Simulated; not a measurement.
Single-point calculation, with input and output: GeIClF

System: GeIClF, multiplicity 4, SMILES [F][Ge]([Cl])[I].
Method: ROKS revPBE/def2-mTZVP.

The geometry was changed on purpose from one at this level: PBE0-D4/def2-TZVP. Figures and captions count atoms from 1; the log counts them from 0 in places.

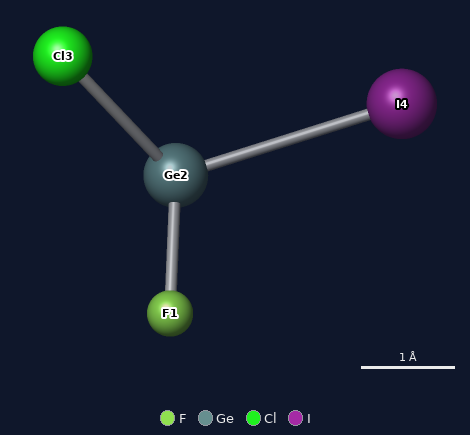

**Figure 1.** The structure as given in the input (ball-and-stick view, seen at a tilt; atoms are numbered from 1 in the order of the input). Sticks mark near contacts.

**Input file**
```yaml
crystal:
  periodic: [false, false, false]
  atoms:
    - {symbol: F, position_ang: [-1.677838, -0.208391, 0.112506]}
    - {symbol: Ge, position_ang: [-0.193341, 0.512501, 0.111579]}
    - {symbol: Cl, position_ang: [0.896093, -0.390587, 1.800580]}
    - {symbol: I, position_ang: [0.959553, -0.024612, -2.122684]}
basis:
  gaussian: {orbitals: def2-mTZVP}
magnetization: {spin_polarized: false, initial_magnetization: 3}
hamiltonian: {xc: {name: revPBE}}
accuracy: high
output: {forces: true}
```

Run on 4 threads of AMD EPYC, 23 GiB of memory available, shared host.

Run as:
```bash
dft run in.yaml --threads 4 --pin off --events-out ev --progress --plain --max-ram 10444MiB
```

**The program's output**
```
Functional definition: revPBE
  name "revPBE"
  cite "Zhang & Yang, Phys. Rev. Lett. 80, 890 (1998) doi:10.1103/PhysRevLett.80.890"
  cite "Perdew, Burke & Ernzerhof, Phys. Rev. Lett. 77, 3865 (1996) doi:10.1103/PhysRevLett.77.3865"
  parameter kappa = 1.245
  parameter beta = 0.06672455060314922
  exchange = pbe_x(kappa = kappa, mu = beta*pi^2/3)
  correlation = pbe_c(beta = beta)
1992 factors; integrals over basis functions are off by at most 2.2e-8 eV
mean field evaluation 1: about -79844.4684 eV, gradient 4.5e1 eV
mean field evaluation 2: about -79844.4686 eV, gradient 4.5e1 eV
mean field evaluation 4: about -79840.1137 eV, gradient 4.2e1 eV
mean field evaluation 8: about -79848.3723 eV, gradient 3.6e0 eV
mean field evaluation 16: about -79848.4147 eV, gradient 3.0e0 eV
mean field evaluation 32: about -79750.2979 eV, gradient 1.6e2 eV
mean field evaluation 64: about -79846.4263 eV, gradient 4.2e0 eV
mean field evaluation 96: about -79836.9617 eV, gradient 2.3e1 eV
mean field -79848.48106549 eV, -2934.3775559123 hartree, gradient 2.3e-8 eV, S^2 3.750000; 9 other end points of the search recorded, 0 dependent functions left out
the calculation of the forces begins
reference -79848.48106902 eV, -2934.3775560420 hartree; 43, 40 occupied and 70, 73 virtual orbitals, 1992 factors
Total energy: -79848.48106902 eV, -2934.3775560420 hartree
Atom 0 at    -1.677838    -0.208391     0.112506 Å, force    -4.486808    -1.681671     0.062439 eV/Å
Atom 1 at    -0.193341     0.512501     0.111579 Å, force     2.354836     2.266772     1.575783 eV/Å
Atom 2 at     0.896093    -0.390587     1.800580 Å, force     0.687734    -0.249354     1.386629 eV/Å
Atom 3 at     0.959553    -0.024612    -2.122684 Å, force     1.444237    -0.335746    -3.024851 eV/Å
Dipole moment:     0.263495     0.117068    -0.428177 e Å
```

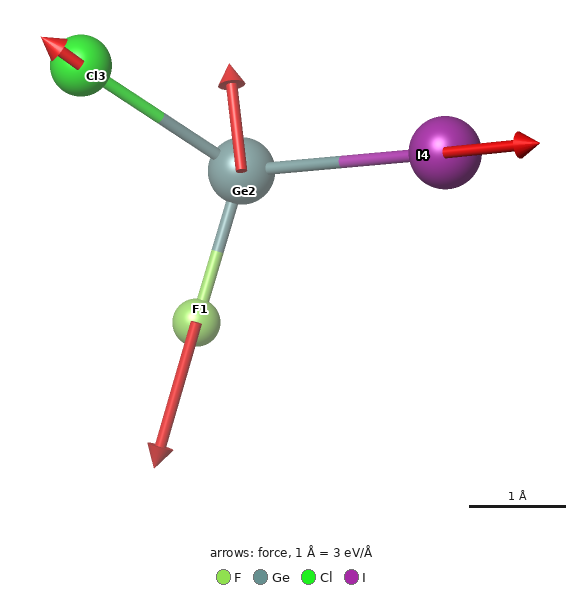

**Figure 2.** Forces on the atoms as red arrows (ball-and-stick view, seen at a tilt; atoms are numbered from 1 in the order of the input). The largest act on F1 (4.79 eV/Å); Ge2 (3.63 eV/Å); I4 (3.37 eV/Å); Cl3 (1.57 eV/Å). The geometry is not a stationary point of this energy.

**Key numbers**

- outcome: converged
- total energy: −79848.4811 eV
- ⟨S²⟩: 3.750
- SCF solution under orbital rotations: stable
- largest force (length of the vector): 4.792 eV/Å
- dipole moment: 2.48 D
- wall time: 11 s (CPU time 39 s)
- peak memory: 0.38 GiB
